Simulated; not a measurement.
**EuCd2P2 (P-3m1): cell relaxations under several functionals, by script**

Aim: cell relaxations under several functionals, for EuCd2P2 (P-3m1), run from a script.

Program: an electronic-structure code, driven from Python. The levels of theory stand in the script. These are calculated values, not measurements.

### 1 The system

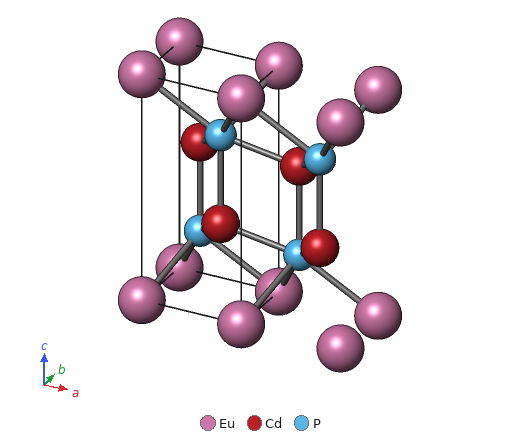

The starting structure, viewed slightly off an axis; europium pink, cadmium red, phosphorus blue. 2×1×1 cells are drawn. Atoms on cell faces are repeated.

No structure file is read: the coordinates are typed or built in the script.

### 2 The script

Input file eucd2p2_lattice.py:

```python
# -*- coding: utf-8 -*-
"""How the lattice of EuCd2P2 depends on the functional."""

import dft as az
import numpy as np

def edges_and_angles(cell):
    cell = np.asarray(cell)
    a, b, c = np.linalg.norm(cell, axis=1)
    cosines = cell[1] @ cell[2] / (b * c), cell[0] @ cell[2] / (a * c), cell[0] @ cell[1] / (a * b)
    return (a, b, c, *np.degrees(np.arccos(cosines)))

crystal = (
    az.Lattice.from_parameters(4.339729, 4.339729, 7.132617, alpha=90, beta=90, gamma=120)
    .space_group(164)
    .atom("Eu", (0.0, 0.0, 0.0))
    .atom("Cd", (2 / 3, 1 / 3, 0.361591))
    .atom("P", (2 / 3, 1 / 3, 0.752972))
    .moments(Eu=9.1)
)

job = crystal.calculation()
job = job.basis(470)
job = job.kpoints(7, 7, 4, center="gamma").occupations("cold")
job = job.spin("collinear").relax(cell=True, force_tolerance=0.02, max_steps=40)

levels = [("pbesol", "none"), ("pbesol", "d3bj"), ("lda", "none")]
print("level            a       b       c    alpha   beta  gamma  V/atom  steps")
for name, dispersion in levels:
    seen = []
    run = job.functional(name, dispersion=dispersion).session().plan()
    outcome = run.execute(on_event=lambda e: seen.append(e) if e["event"] == "relax_step" else None)
    cell = outcome.lattice.cell_ang
    label = name if dispersion == "none" else f"{name}+{dispersion}"
    print("{:13s} {:7.4f} {:7.4f} {:7.4f} {:6.2f} {:6.2f} {:6.2f}".format(label, *edges_and_angles(cell)), f"{abs(np.linalg.det(cell)) / len(outcome.lattice.sites):7.3f} {len(seen):5d}")
```

### 3 Launch

Command:

```
> python eucd2p2_lattice.py
```

What it wrote:

```text
level            a       b       c    alpha   beta  gamma  V/atom  steps
DeckWarning: where an SCF of this run starts from atoms to list the orders of its open shells, Eu (site 0, from 0) starts with 6.32 μB on its 4f shell and 0.68 μB on its 5d shell, in the place of the 9.10 μB that the deck gives it: its open shells can hold no more by Hund's first rule. To start from spheres of the given moment, type scf.initial_density.shell_occupations: []
pbesol         4.2779  4.2779  6.9232  90.00  90.00 120.00  21.945     7
pbesol+d3bj    4.2253  4.2253  6.7913  90.00  90.00 120.00  21.000     6
lda            4.2306  4.2306  6.8273  90.00  90.00 120.00  21.165     8
```

(Warnings from the package without file and line.)

Wall time 8.9 min (1 thread of Arm Neoverse V1, shared host); peak memory 0.68 GiB.

### 4 Run by run

From the records of these 3 runs:

```tsv
run	functional	dispersion	energy (eV/atom)	final volume (Å³/atom)	pressure (GPa)	moment (μB/cell)	SCF cycles in all	CPU time (s)
1	pbesol	none	-5303.1698	21.94	-0.01	7.00	75	180
2	pbesol	d3bj	-5303.5668	21.00	-0.02	7.00	59	150
3	lda	none	-5251.3263	21.17	0.00	7.00	77	200
```

Energies are free energies F = E - TS of the smeared occupations. Totals under unlike functionals or potentials can't be compared directly.

### 5 How the relaxation of run 1 went

Relaxation path:

| step | energy from step 1 (eV/cell) | largest force component (eV/Å) | pressure (GPa) | volume (Å³) |
| --- | --- | --- | --- | --- |
| 1 | 0.0000 | 0.0956 | -3.10 | 116.33 |
| 2 | -0.0613 | 0.1064 | 1.49 | 107.33 |
| 3 | -0.0744 | 0.0194 | -0.24 | 110.08 |
| 4 | -0.0745 | 0.0460 | 0.09 | 109.67 |
| 5 | -0.0747 | 0.0021 | -0.05 | 109.79 |
| 6 | -0.0748 | 0.0001 | 0.00 | 109.72 |
| 7 | -0.0737 | 0.0001 | -0.01 | 109.72 |

Step 1 is the start. Step 7 repeats the geometry before it on a plane-wave basis chosen anew for that cell, so its energy need not be comparable with the rows above. Step 4 was tried and not accepted.

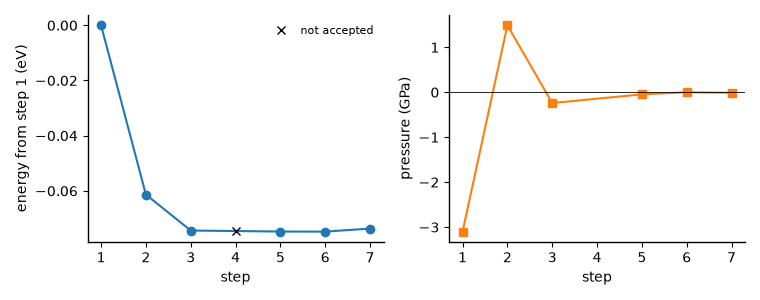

Energy and pressure along the relaxation.

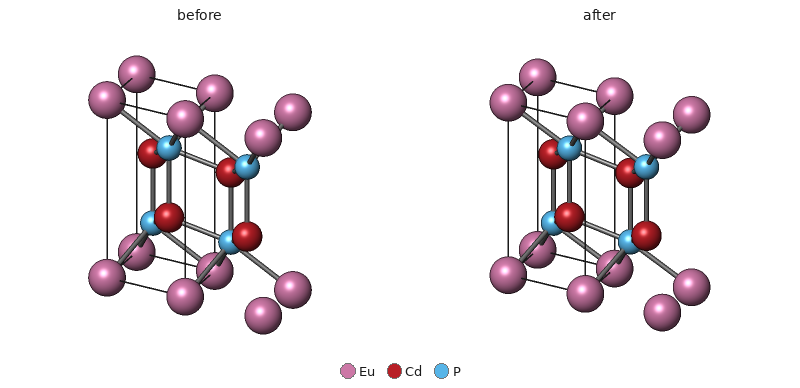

The structure before (left) and after (right) the relaxation, drawn at the same scale.

|  | before | after | change |
| --- | --- | --- | --- |
| a (Å) | 4.340 | 4.278 | -1.4 % |
| b (Å) | 4.340 | 4.278 | -1.4 % |
| c (Å) | 7.133 | 6.923 | -2.9 % |
| volume (Å³/atom) | 23.27 | 21.94 | -5.7 % |
| shortest distance (Å) | 2.635 | 2.606 | -1.1 % |
| space group (0.01 Å) | P-3m1 | P-3m1 | same |

The run keeps the 12 symmetry operations of the start, so it could not have lowered the symmetry.

### 6 How the relaxation of run 3 went

Relaxation path:

| step | energy from step 1 (eV/cell) | largest force component (eV/Å) | pressure (GPa) | volume (Å³) |
| --- | --- | --- | --- | --- |
| 1 | 0.0000 | 0.0392 | -5.29 | 116.33 |
| 2 | -0.1698 | 0.2019 | 2.23 | 103.08 |
| 3 | -0.1939 | 0.0346 | -0.54 | 106.56 |
| 4 | -0.1951 | 0.0523 | 0.04 | 105.90 |
| 5 | -0.1955 | 0.0004 | -0.02 | 105.88 |
| 6 | -0.1938 | 0.0005 | -0.03 | 105.88 |
| 7 | -0.1939 | 0.0003 | 0.00 | 105.83 |
| 8 | -0.1938 | 0.0003 | 0.00 | 105.83 |

Step 1 is the start. Steps 6, 8 each repeat the geometry before them on a plane-wave basis chosen anew, so the energy can jump there without any move.

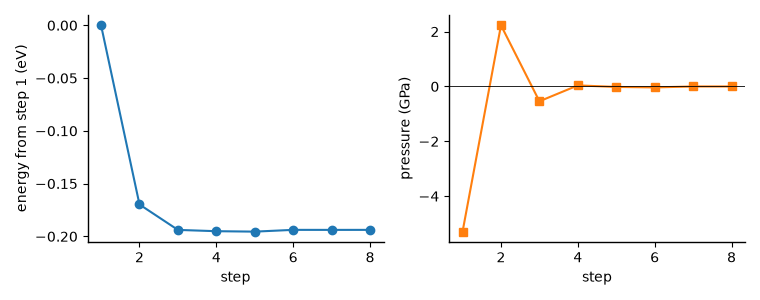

Energy and pressure along the relaxation.

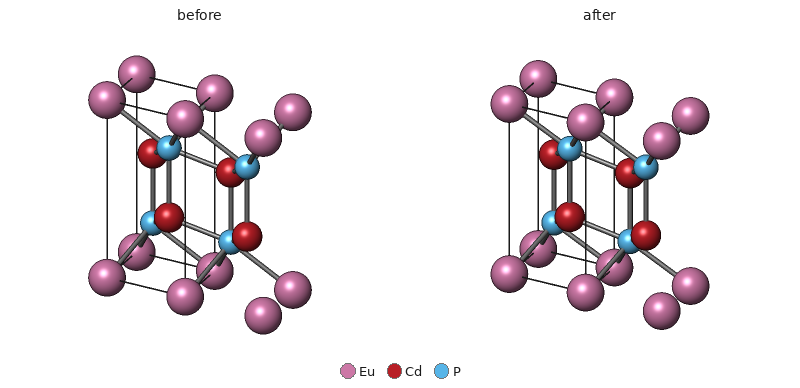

The structure before (left) and after (right) the relaxation, drawn at the same scale.

|  | before | after | change |
| --- | --- | --- | --- |
| a (Å) | 4.340 | 4.231 | -2.5 % |
| b (Å) | 4.340 | 4.231 | -2.5 % |
| c (Å) | 7.133 | 6.827 | -4.3 % |
| volume (Å³/atom) | 23.27 | 21.17 | -9.0 % |
| shortest distance (Å) | 2.635 | 2.577 | -2.2 % |
| space group (0.01 Å) | P-3m1 | P-3m1 | same |

The run keeps the 12 symmetry operations of the start, so it could not have lowered the symmetry.

### 7 Outcome

| quantity | value |
| --- | --- |
| runs compared | 3 |
| relaxed volume | 21.00 (pbesol d3bj) to 21.94 Å³/atom (pbesol) |

**Reading.** From smallest to largest: PBEsol+D3BJ (21.00 Å³ an atom, -9.7 % against the start), LDA (21.17 Å³ an atom, -9.0 % against the start) and PBEsol (21.94 Å³ an atom, -5.7 % against the start). The spread is 4.5 % in volume. In run 1, over 4 moves the cell shrank by 5.7 % in volume, and the space group stayed P-3m1. In run 3, over 5 moves the cell shrank by 9.0 % in volume, and the space group stayed P-3m1. What to keep in mind:
- Open f shells: without a Hubbard U, without spin-orbit coupling; the state reached hangs on the start and needn't be the lowest.
- For a metal this k-point mesh is coarse: on a finer one energies can move by several to tens of meV an atom and pressures by half a GPa or more, differences at one mesh by less.
- This cell is a computed structure, which may not be the phase found in nature.
